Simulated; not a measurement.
# Elastic-constant calculation, with input and output: YTe

- system: YTe (Fm-3m, 2 atoms in the cell)
- method: DFT, PBEsol, PAW with the program's default frozen-core files, scalar-relativistic; elastic constants from stresses of strained cells, no spin polarisation

The structure derives from an entry of the Crystallography Open Database. It belongs to a series of runs on one base structure; here: under 1 GPa. Figures and captions count atoms from 1; the log counts them from 0 in places.

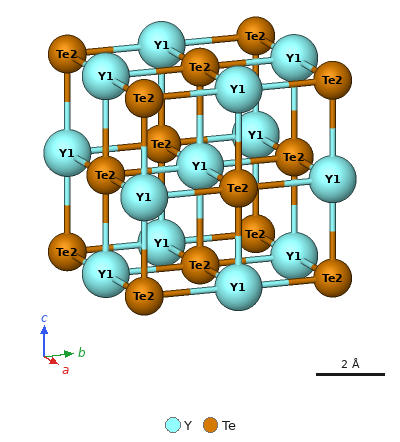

Fig. 1: The structure as given in the input (ball-and-stick view of the cell 4 times as large as that of the calculation, set on its symmetry axes, seen slightly off an axis; atoms are numbered from 1 in the order of the input). Near neighbours in the crystal (not all of them lie inside the picture): Y has 6 Te at 3.03 Å; Te has 6 Y at 3.03 Å.

Input file
```yaml
crystal:
  lattice:
    - [0.0, 3.02660707326, 3.02660707326]
    - [3.02660707326, 0.0, 3.02660707326]
    - [3.02660707326, 3.02660707326, 0.0]
  atoms:
    - { symbol: "Y", position: [0.5, 0.5, 0.5] }
    - { symbol: Te, position: [0.0, 0.0, 0.0] }
kpoints:
  mp_grid: { grid: [14, 14, 14] }
scf:
  occupations: { method: fermi_dirac, width: 0.08 }
hamiltonian:
  xc: pbesol
  pseudopotentials: { kind: paw }
elastic:
  mode: relaxed_ion
  stencil: two_point
  amplitude: 0.005
```

Run on 1 thread of Intel Xeon (Sapphire Rapids), 64 GiB of memory available, shared host.

Command:
```bash
dft run input.yaml --threads 1 --pin off --max-ram 3072MiB --backend cpu --events-out ev --progress --plain --runs-dir out
```

What the program printed
```
Engine: dft, x86_64-unknown-linux-gnu
Pseudopotentials: kind: paw
Pseudopotential: Y, paw, valence charge 11, recommended cutoff 420 eV (normal), Y.paw
Pseudopotential: Te, paw, valence charge 16, recommended cutoff 420 eV (normal), Te.paw
Functional definition: PBEsol
  exchange = pbesol_x
  correlation = pbesol_c
Crystal: 2 atoms, lattice volume = 55.450 Å³
Basis set: ecut = 420 eV, 1067 PW (Γ), exchange–correlation on 60×60×60 points (8 copies of the dense FFT grid, shifted against one another)
Bands: 18, of which v1, the nominal top of the filled ones, is band 14 counted from 1 (13 counted from 0)
Symmetry: 48 space group operations
Space group: Fm-3m (ITA 225), of the structure as read, at distance tolerance 3.8e-5 Å
k-points: 104 of 2744
Non-local potential: Y, projectors of the file, l = 0: 3, l = 1: 2, l = 2: 2, l = 3: 1
Non-local potential: Te, projectors of the file, l = 0: 2, l = 1: 2, l = 2: 2, l = 3: 2
PAW form: soft (Blöchl's): semilocal exchange-correlation on the pseudo side does not see the compensation charge
PAW frozen core: Y, regenerated for the run's functional, and the local potential with it (the file was generated under x = pbe(κ = 0.804, μ = 0.2195149727645171), c = pbe(β = 0.06672455060314922))
PAW frozen core: Te, regenerated for the run's functional, and the local potential with it (the file was generated under x = pbe(κ = 0.804, μ = 0.2195149727645171), c = pbe(β = 0.06672455060314922))
PAW one-centre angular grid: Y, 590 points (default); XC on 64 Gauss nodes
PAW one-centre angular grid: Te, 590 points (default); XC on 64 Gauss nodes
Initial density: superposition of atomic densities (neutral atoms: chi_scale 0, normalization atom), corrected by the library's trained network
Initial wavefunctions: pseudopotential atomic-orbital guess
Functional: x = pbesol(κ = 0.804, μ = 0.12345679012345678), c = pbesol(β = 0.046)
SCF iter   1: F=—  HF=-10699.353220 eV  |F-HF|=—  |Δ(HF+E_count)|=         —  Δρ=2.44e-3  dr2=3.50e-3  ethr=1.77e-3  ⟨swp⟩=6.1  Hψ=21668  notcnv=0  defer=3
automatic band count: the SCF goes on with 22 bands, as 18 were too few: the levels above may hold too much charge
preconditioner: auto → Kerker (q_TF=auto, 2.420 Å⁻¹)  [metal: Δε(μ)=0.022 eV  Ē_g=9.864 eV  σ=0.080 eV  W_gap=0.07  n_scr=14 (ndim 8)  ℏωp=15.0 eV  f_vac=0.000  D(μ)=1.19/eV (n_scr^D=8)]
SCF iter   2: F=—  HF=-10699.351278 eV  |F-HF|=—  |Δ(HF+E_count)|=   1.94e-3  Δρ=1.60e-3  dr2=1.73e-3  ethr=1.30e-5  ⟨swp⟩=2.0  Hψ=3597  notcnv=0  defer=3
SCF iter   3: F=—  HF=-10699.350955 eV  |F-HF|=—  |Δ(HF+E_count)|=   3.23e-4  Δρ=4.99e-4  dr2=9.82e-5  ethr=6.39e-6  ⟨swp⟩=2.0  Hψ=3479  notcnv=0  defer=3
SCF iter   4: F=—  HF=-10699.350873 eV  |F-HF|=—  |Δ(HF+E_count)|=   8.19e-5  Δρ=3.02e-4  dr2=6.82e-5  ethr=3.64e-7  ⟨swp⟩=2.0  Hψ=3494  notcnv=0  defer=3
SCF iter   5: F=—  HF=-10699.350851 eV  |F-HF|=—  |Δ(HF+E_count)|=   2.17e-5  Δρ=1.95e-4  dr2=2.46e-5  ethr=2.53e-7  ⟨swp⟩=1.8  Hψ=3112  notcnv=0  defer=3
SCF iter   6: F=—  HF=-10699.350839 eV  |F-HF|=—  |Δ(HF+E_count)|=   1.18e-5  Δρ=7.44e-5  dr2=3.20e-6  ethr=9.10e-8  ⟨swp⟩=2.0  Hψ=3424  notcnv=0  defer=3
SCF iter   7: F=—  HF=-10699.350837 eV  |F-HF|=—  |Δ(HF+E_count)|=   2.41e-6  Δρ=1.47e-5  dr2=1.24e-7  ethr=1.18e-8  ⟨swp⟩=2.0  Hψ=3429  notcnv=0  defer=3
SCF iter   8: F=—  HF=-10699.350837 eV  |F-HF|=—  |Δ(HF+E_count)|=   8.56e-8  Δρ=2.31e-6  dr2=2.81e-9  ethr=4.59e-10  ⟨swp⟩=2.0  Hψ=3478  notcnv=0  defer=3
SCF iter   9: F=—  HF=-10699.350837 eV  |F-HF|=—  |Δ(HF+E_count)|=   2.00e-9  Δρ=2.68e-7  dr2=3.59e-11  ethr=1.04e-11  ⟨swp⟩=2.0  Hψ=3496  notcnv=0  defer=3
SCF iter  10: F=-10699.350837 eV  HF=-10699.350837 eV  |F-HF|=0.00e0  |Δ(HF+E_count)|=  3.09e-11  Δρ=1.53e-8  dr2=9.76e-14  ethr=1.00e-12  ⟨swp⟩=8.0  Hψ=11511  notcnv=0
SCF 1 converged in 10 iterations: F = -10699.350837 eV  dr2 = 9.76e-14
  greatest PAW one-centre occupation: 0.998 electrons in one spin orbital (limit 2), on the Te atom at site 1 (counted from 0), in its partial waves of l = 2
Crystal: 2 atoms, lattice volume = 55.172 Å³
Bands: 22, of which v1, the nominal top of the filled ones, is band 14 counted from 1 (13 counted from 0)
Symmetry: 16 space group operations
k-points: 244 of 2744
Initial density: handed on by an earlier stage of this run
Initial wavefunctions: those handed on with the density
iter 1 solved again at ethr=4.62e-7 eV; its pass at ethr=3.10e-3 eV (dr2=1.25e-4 eV) is discarded
SCF iter   1: F=—  HF=-10699.348413 eV  |F-HF|=—  |Δ(HF+E_count)|=         —  Δρ=4.96e-4  dr2=2.57e-4  ethr=4.62e-7  ⟨swp⟩=3.2  Hψ=30563  notcnv=0  defer=259
eigensolver tolerance schedule calibrated: the retry pair's looser diagonalisation under-reported the residual by θ = 0.51 (0.13/decade); ethr = c·dr2/N_el runs at the constant in force after the calibration composes with the one it found (an armed cap, an earlier calibration), c = 5.5e-2
preconditioner: auto → Kerker (q_TF=auto, 2.422 Å⁻¹)  [metal: Δε(μ)=0.004 eV  Ē_g=9.898 eV  σ=0.080 eV  W_gap=0.01  n_scr=14 (ndim 8)  ℏωp=15.0 eV  f_vac=0.000  D(μ)=1.19/eV (n_scr^D=8)]
SCF iter   2: F=—  HF=-10699.348352 eV  |F-HF|=—  |Δ(HF+E_count)|=   6.06e-5  Δρ=3.17e-4  dr2=1.07e-4  ethr=4.62e-7  ⟨swp⟩=1.2  Hψ=5267  notcnv=0  defer=259
SCF iter   3: F=—  HF=-10699.348311 eV  |F-HF|=—  |Δ(HF+E_count)|=   4.14e-5  Δρ=5.12e-5  dr2=1.33e-6  ethr=2.20e-7  ⟨swp⟩=2.2  Hψ=6729  notcnv=0  defer=259
SCF iter   4: F=—  HF=-10699.348311 eV  |F-HF|=—  |Δ(HF+E_count)|=   1.05e-7  Δρ=1.77e-5  dr2=1.82e-7  ethr=2.74e-9  ⟨swp⟩=2.0  Hψ=8005  notcnv=0  defer=259
SCF iter   5: F=—  HF=-10699.348311 eV  |F-HF|=—  |Δ(HF+E_count)|=   5.13e-9  Δρ=3.78e-6  dr2=8.37e-9  ethr=3.75e-10  ⟨swp⟩=3.0  Hψ=8579  notcnv=0  defer=259
SCF iter   6: F=—  HF=-10699.348311 eV  |F-HF|=—  |Δ(HF+E_count)|=  3.26e-10  Δρ=7.53e-7  dr2=3.03e-10  ethr=1.72e-11  ⟨swp⟩=2.2  Hψ=6434  notcnv=0  defer=259
SCF iter   7: F=—  HF=-10699.348311 eV  |F-HF|=—  |Δ(HF+E_count)|=  6.55e-11  Δρ=1.67e-7  dr2=1.36e-11  ethr=6.23e-13 (applied; sched 1.00e-12)  ⟨swp⟩=2.2  Hψ=6657  notcnv=0  defer=263
SCF iter   8: F=—  HF=-10699.348311 eV  |F-HF|=—  |Δ(HF+E_count)|=  5.46e-12  Δρ=2.49e-8  dr2=3.49e-13  ethr=2.80e-14 (applied; sched 1.00e-12)  ⟨swp⟩=2.6  Hψ=8211  notcnv=0  defer=268
SCF iter   9: F=-10699.348311 eV  HF=-10699.348311 eV  |F-HF|=3.64e-12  |Δ(HF+E_count)|=  5.46e-12  Δρ=6.75e-9  dr2=3.42e-14  ethr=1.00e-12  ⟨swp⟩=4.2  Hψ=15045  notcnv=0
SCF 2 converged in 9 iterations: F = -10699.348311 eV  dr2 = 3.42e-14
Crystal: 2 atoms, lattice volume = 55.727 Å³
iter 1 solved again at ethr=8.24e-10 eV; its pass at ethr=3.10e-3 eV (dr2=2.22e-7 eV) is discarded
SCF iter   1: F=—  HF=-10699.351723 eV  |F-HF|=—  |Δ(HF+E_count)|=         —  Δρ=1.01e-4  dr2=2.32e-7  ethr=8.24e-10  ⟨swp⟩=2.1  Hψ=27548  notcnv=0  defer=246
preconditioner: auto → Kerker (q_TF=auto, 2.418 Å⁻¹)  [metal: Δε(μ)=0.012 eV  Ē_g=9.842 eV  σ=0.080 eV  W_gap=0.04  n_scr=14 (ndim 8)  ℏωp=14.9 eV  f_vac=0.000  D(μ)=1.20/eV (n_scr^D=8)]
SCF iter   2: F=—  HF=-10699.351729 eV  |F-HF|=—  |Δ(HF+E_count)|=   5.70e-6  Δρ=5.14e-5  dr2=8.11e-8  ethr=8.24e-10  ⟨swp⟩=1.0  Hψ=5100  notcnv=0  defer=246
SCF iter   3: F=—  HF=-10699.351731 eV  |F-HF|=—  |Δ(HF+E_count)|=   1.63e-6  Δρ=3.53e-6  dr2=2.11e-9  ethr=3.01e-10  ⟨swp⟩=2.1  Hψ=5701  notcnv=0  defer=246
SCF iter   4: F=—  HF=-10699.351731 eV  |F-HF|=—  |Δ(HF+E_count)|=   6.20e-9  Δρ=2.32e-7  dr2=2.86e-11  ethr=7.82e-12  ⟨swp⟩=2.0  Hψ=6602  notcnv=0  defer=246
SCF iter   5: F=—  HF=-10699.351731 eV  |F-HF|=—  |Δ(HF+E_count)|=  1.82e-12  Δρ=6.81e-8  dr2=2.63e-12  ethr=1.06e-13 (applied; sched 1.00e-12)  ⟨swp⟩=2.0  Hψ=6781  notcnv=0  defer=266
SCF iter   6: F=-10699.351731 eV  HF=-10699.351731 eV  |F-HF|=3.64e-12  |Δ(HF+E_count)|=  5.46e-12  Δρ=1.20e-8  dr2=6.46e-14  ethr=1.00e-12  ⟨swp⟩=3.6  Hψ=19933  notcnv=0
SCF 3 converged in 6 iterations: F = -10699.351731 eV  dr2 = 6.46e-14
Crystal: 2 atoms, lattice volume = 55.449 Å³
Symmetry: 8 space group operations
k-points: 428 of 2744
iter 1 solved again at ethr=9.78e-8 eV; its pass at ethr=3.10e-3 eV (dr2=2.64e-5 eV) is discarded
SCF iter   1: F=—  HF=-10699.350804 eV  |F-HF|=—  |Δ(HF+E_count)|=         —  Δρ=1.42e-4  dr2=1.37e-5  ethr=9.78e-8  ⟨swp⟩=3.0  Hψ=52161  notcnv=0  defer=457
preconditioner: auto → Kerker (q_TF=auto, 2.420 Å⁻¹)  [metal: Δε(μ)=0.004 eV  Ē_g=9.871 eV  σ=0.080 eV  W_gap=0.01  n_scr=14 (ndim 8)  ℏωp=15.0 eV  f_vac=0.000  D(μ)=1.19/eV (n_scr^D=8)]
SCF iter   2: F=—  HF=-10699.350803 eV  |F-HF|=—  |Δ(HF+E_count)|=   1.02e-6  Δρ=8.80e-5  dr2=6.07e-6  ethr=5.06e-8  ⟨swp⟩=1.0  Hψ=8937  notcnv=0  defer=457
SCF iter   3: F=—  HF=-10699.350800 eV  |F-HF|=—  |Δ(HF+E_count)|=   2.50e-6  Δρ=1.32e-5  dr2=7.27e-8  ethr=2.25e-8  ⟨swp⟩=2.0  Hψ=10886  notcnv=0  defer=457
SCF iter   4: F=—  HF=-10699.350801 eV  |F-HF|=—  |Δ(HF+E_count)|=   4.18e-7  Δρ=2.50e-6  dr2=7.35e-9  ethr=2.69e-10  ⟨swp⟩=2.1  Hψ=11088  notcnv=0  defer=457
SCF iter   5: F=—  HF=-10699.350801 eV  |F-HF|=—  |Δ(HF+E_count)|=   1.48e-9  Δρ=5.68e-7  dr2=1.23e-10  ethr=2.72e-11  ⟨swp⟩=2.1  Hψ=11349  notcnv=0  defer=457
SCF iter   6: F=—  HF=-10699.350801 eV  |F-HF|=—  |Δ(HF+E_count)|=  6.37e-11  Δρ=1.99e-7  dr2=1.48e-11  ethr=4.56e-13 (applied; sched 1.00e-12)  ⟨swp⟩=2.0  Hψ=14429  notcnv=0  defer=477
SCF iter   7: F=—  HF=-10699.350801 eV  |F-HF|=—  |Δ(HF+E_count)|=  9.09e-12  Δρ=4.36e-8  dr2=7.65e-13  ethr=5.49e-14 (applied; sched 1.00e-12)  ⟨swp⟩=2.0  Hψ=14294  notcnv=0  defer=479
SCF iter   8: F=-10699.350801 eV  HF=-10699.350801 eV  |F-HF|=0.00e0  |Δ(HF+E_count)|=  3.64e-12  Δρ=6.18e-9  dr2=1.67e-14  ethr=1.00e-12  ⟨swp⟩=4.8  Hψ=27123  notcnv=0
SCF 4 converged in 8 iterations: F = -10699.350801 eV  dr2 = 1.67e-14
iter 1 solved again at ethr=8.84e-11 eV; its pass at ethr=3.10e-3 eV (dr2=2.39e-8 eV) is discarded
SCF iter   1: F=—  HF=-10699.350798 eV  |F-HF|=—  |Δ(HF+E_count)|=         —  Δρ=4.36e-5  dr2=2.40e-8  ethr=8.84e-11  ⟨swp⟩=2.6  Hψ=49935  notcnv=0  defer=437
SCF iter   2: F=—  HF=-10699.350800 eV  |F-HF|=—  |Δ(HF+E_count)|=   2.12e-6  Δρ=2.21e-5  dr2=6.50e-9  ethr=8.84e-11  ⟨swp⟩=1.0  Hψ=8937  notcnv=0  defer=437
SCF iter   3: F=—  HF=-10699.350801 eV  |F-HF|=—  |Δ(HF+E_count)|=   3.99e-7  Δρ=3.63e-7  dr2=8.54e-11  ethr=2.41e-11  ⟨swp⟩=1.2  Hψ=9027  notcnv=0  defer=437
SCF iter   4: F=—  HF=-10699.350801 eV  |F-HF|=—  |Δ(HF+E_count)|=  7.28e-12  Δρ=1.21e-7  dr2=9.69e-12  ethr=3.16e-13 (applied; sched 1.00e-12)  ⟨swp⟩=2.3  Hψ=12564  notcnv=0  defer=475
SCF iter   5: F=—  HF=-10699.350801 eV  |F-HF|=—  |Δ(HF+E_count)|=  1.82e-12  Δρ=2.64e-8  dr2=2.96e-13  ethr=3.59e-14 (applied; sched 1.00e-12)  ⟨swp⟩=2.5  Hψ=14186  notcnv=0  defer=477
SCF iter   6: F=-10699.350801 eV  HF=-10699.350801 eV  |F-HF|=0.00e0  |Δ(HF+E_count)|=  1.82e-12  Δρ=6.89e-9  dr2=1.72e-14  ethr=1.00e-12  ⟨swp⟩=4.4  Hψ=26352  notcnv=0
SCF 5 converged in 6 iterations: F = -10699.350801 eV  dr2 = 1.72e-14
SCF converged after 10 iterations
Free energy (F): -10699.350837 eV
Harris-Foulkes:  -10699.350837 eV  (|F-HF|=0.00e0)
Internal energy: -10699.326279 eV  (E = F + TS)
E sigma→0 (E₀):  -10699.338558 eV
Entropy (-TS):   -0.024558 eV (-12.279 meV/atom)
Fermi energy:    12.482914 eV
--- Per-component energies (eV) ---
  E_band       = -322.105027
  E_kinetic    = 489.691390
  E_local      = -1716.109690  (includes V_loc(G=0)·N_el)
  E_nonlocal   = -255.700249
  E_hartree    = 950.932646
  E_xc         = -297.360233
  E_vxc        = -305.483143  (∫ρ·V_xc dr)
  E_paw        = -7359.151507  (= ΣΔE_a)
  E_vpaw       = -436.368449  (= ΣTr[D̂ρ^β])
  E_aug_tail   = -0.000186  (compensation charges beyond the density's cutoff)
  E_ewald      = -2512.152037
  E_core_change = 0.523588  (= ΣΔE_core)
  E_smearing   = -0.024558  (= −TS)
  E_closure    = 0.000000  (closes the sum)
  Σ components = -10699.350837   (vs F -10699.350837, Δ=0.00e0)
--- Forces (eV/Å), atoms counted from 1 ---
  atom   1  Y      0.00000000    -0.00000000     0.00000000
  atom   2  Te    -0.00000000     0.00000000     0.00000000
  max |Σ_I F_I| component: 2.20e-29 eV/Å
--- Stress (GPa, compression-positive) ---
        0.978132       0.000000       0.000000
        0.000000       0.978132       0.000000
        0.000000       0.000000       0.978132
  P = ⅓ Tr σ = 0.9781 GPa (9.781 kbar)
--- Band table (eV; the first three rows and the last of 104) ---
  k-point 0: bands = ["-31.1074", "-25.3290", "-25.3290", "-25.2993", "-25.2993", "-25.2993", "-11.1384", "-11.1384", "-11.1384", "-0.8620", "10.3151", "10.3151", "10.3151", "12.1975", "12.1975", "12.1975", "12.8400", "12.8400", "14.0751", "17.6823", "23.0625", "23.0625"]
  k-point 1: bands = ["-31.1070", "-25.3291", "-25.3291", "-25.2993", "-25.2992", "-25.2992", "-11.1466", "-11.1386", "-11.1386", "-0.8133", "9.8919", "10.1021", "10.1021", "12.2942", "12.2942", "12.3231", "13.1113", "13.1113", "14.4130", "17.8697", "21.9793", "22.4411"]
  k-point 2: bands = ["-31.1059", "-25.3292", "-25.3292", "-25.2992", "-25.2990", "-25.2990", "-11.1693", "-11.1389", "-11.1389", "-0.6726", "9.0415", "9.6602", "9.6602", "12.4706", "12.5131", "12.5131", "13.7919", "13.7919", "15.2354", "18.3493", "20.9004", "21.5428"]
  k-point 103: bands = ["-31.0987", "-25.3290", "-25.3261", "-25.2988", "-25.2981", "-25.2968", "-11.2291", "-11.2134", "-11.1887", "0.1726", "7.6585", "7.9050", "7.9592", "12.7997", "13.7746", "14.0180", "15.1300", "15.2289", "18.0231", "19.4556", "19.7490", "19.8188"]
--- Elastic constants: 2 strain directions × 2 members + reference (group order 48) ---
  dense FFT box of the reference and of every strained cell: 30×30×30
  strains applied: 11, 23; error gains: componentwise 1.00 (the most a stress slope's error grows in a printed constant), spectral 1.73 (1 for all six strains in a standard setting)
  C = ∂σ_k/∂η_j (tension-positive GPa; Voigt order 11 22 33 23 13 12):
       188.379     15.096     15.096      0.000      0.000     -0.000
        15.096    188.379     15.096     -0.000      0.000      0.000
        15.096     15.096    188.379     -0.000     -0.000      0.000
         0.000     -0.000     -0.000      7.618     -0.000     -0.000
         0.000     -0.000     -0.000      0.000      7.618     -0.000
        -0.000      0.000      0.000      0.000      0.000      7.618
  reference stress σ⁰ (GPa):     -0.978     -0.978     -0.978     -0.000     -0.000     -0.000
  C* (energy form; C + prestress term) asymmetry max|C*_kj − C*_jk| = 8.882e-15 GPa — a small one proves nothing (zero by symmetry where the batch's group is 432, −43m or m−3m); a large one is finite-difference/SCF noise where every solve meets its electron count
  moduli (Voigt/Reuss/Hill, GPa): K = 72.86/72.86/72.86   G = 39.23/11.99/25.61   E = 68.77   ν = 0.343
  mechanically stable: yes (min eigenvalue of sym C = 7.62 GPa)
  strain η (Voigt 11):  stress-route row diagonal C_11 = 188.38 GPa, energy-path curvature d²(F+E_count+ΔE)/dδ²/Ω₀ = 188.34 GPa
         δ    σ_11 (GPa)             F (eV)   n_scf  n_hpsi   n_pw
    -5.000e-3      -1.9485      -10699.3483110       9   99388   1098   relax 0 steps, max|allowed force component| 1.81e-29 eV/Å
     5.000e-3      -0.0647      -10699.3517306       6   75567   1106   relax 0 steps, max|allowed force component| 3.19e-29 eV/Å
  strain η (Voigt 23):  stress-route row diagonal C_44 = 7.62 GPa, energy-path curvature d²(F+E_count+ΔE)/dδ²/Ω₀ = 8.10 GPa
         δ    σ_23 (GPa)             F (eV)   n_scf  n_hpsi   n_pw
    -5.000e-3      -0.0381      -10699.3508008       8  157105   1106   relax 0 steps, max|allowed force component| 4.05e-29 eV/Å
     5.000e-3       0.0381      -10699.3508008       6  127835   1106   relax 0 steps, max|allowed force component| 9.07e-30 eV/Å
```

File elastic.tsv
```
# convention: tension-positive GPa; Voigt order 11 22 33 23 13 12; engineering shear strains; stresses and constants hold the Pulay correction, whose part of sigma0, of c and of each member's stress the lines and columns named pulay_correction_..._gpa give (of
# sigma0_gpa = -9.7813154936e-1 -9.7813154936e-1 -9.7813154936e-1 -6.9483335492e-17 -1.1580555915e-16 -2.3161111831e-17
# pulay_correction_sigma0_gpa = -1.7065756820e-2 -1.7065756820e-2 -1.7065756820e-2 3.5341051987e-21 2.1204631192e-21 -6.3613893577e-21
# c_energy_asymmetry_gpa = 8.8817841970e-15
# group_order = 48
# error_gain_componentwise = 1.0000000000e0	error_gain_spectral = 1.7320508076e0
# k_voigt_gpa = 7.2857278779e1	k_reuss_gpa = 7.2857278779e1	k_hill_gpa = 7.2857278779e1
# g_voigt_gpa = 3.9227409368e1	g_reuss_gpa = 1.1993551392e1	g_hill_gpa = 2.5610480380e1
# youngs_gpa = 6.8773158531e1	poisson = 3.4267607464e-1
# min_eigenvalue_gpa = 7.6179428979e0	stable = true
# k	c_k1_gpa	c_k2_gpa	c_k3_gpa	c_k4_gpa	c_k5_gpa	c_k6_gpa	c_energy_k1_gpa	c_energy_k2_gpa	c_energy_k3_gpa	c_energy_k4_gpa	c_energy_k5_gpa	c_energy_k6_gpa	pulay_correction_c_k1_gpa	pulay_correction_c_k2_gpa	pulay_correction_c_k3_gpa	pulay_correction_c_k4_gpa	pu
```

Results in brief

| quantity | value |
| --- | --- |
| outcome | converged |
| space group (tolerance 0.01 Å) | Fm-3m (225) |
| electrons treated | 27 |
| free energy | −10699.3508 eV |
| Fermi energy | 12.483 eV |
| pressure | 0.98 GPa |
| largest force (length of the vector) | under 0.001 eV/Å |
| wall time | 63 s |
| peak memory | 0.74 GiB |
